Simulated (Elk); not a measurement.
# Reflectivity of AgCl

AgCl in the cubic space group Fm3̄m, with a = 5.545 Å. The response was computed with PBEsol in Elk, from independent transitions between the bands, on a mesh of 15 × 15 × 15 k-points, with Lorentzian lines of 0.20 eV full width, widened afterwards by a Gaussian of 0.39 eV to dampen the ripples of the k-mesh. The curve follows from the dielectric function.

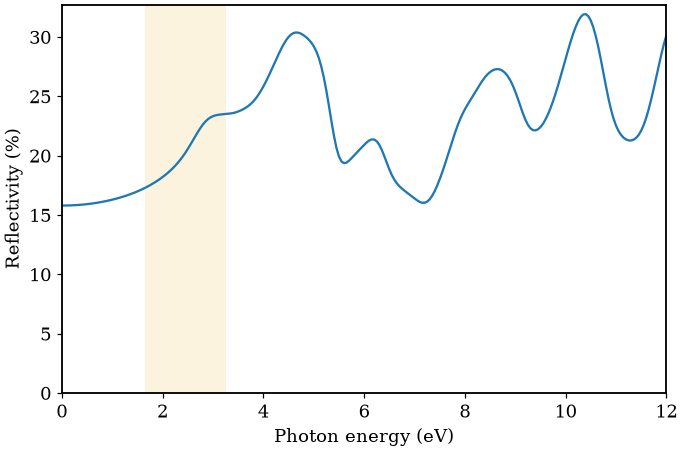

At normal incidence a surface in air reflects 18.2 % of light of 2.0 eV. Visible light is shaded.

Weak waves in the curves can still stem from the k-mesh. The attraction between electron and hole is left out; it would move strength to lower energies. Local fields are left out too. The smallest gap of all, 0.71 eV on the mesh, is indirect; the weak absorption that sets in there needs phonons and is missing here. PBEsol as a rule gives too small gaps, so direct absorption probably starts at a higher energy in the real crystal.

Measured cost of this study's runs, whether or not they are used above (Elk, PBEsol, LAPW, AgCl, 2 atoms, k-mesh 15×15×15), all on 4 threads of Intel Xeon Platinum 8488C (Sapphire Rapids), shared host:

| run | wall time |
| --- | --- |
| SCF | 9.6 s |
| independent-particle spectrum | 3.2 s |

Each time is that of one step. Some steps read the files of earlier runs, which need not all be listed here.
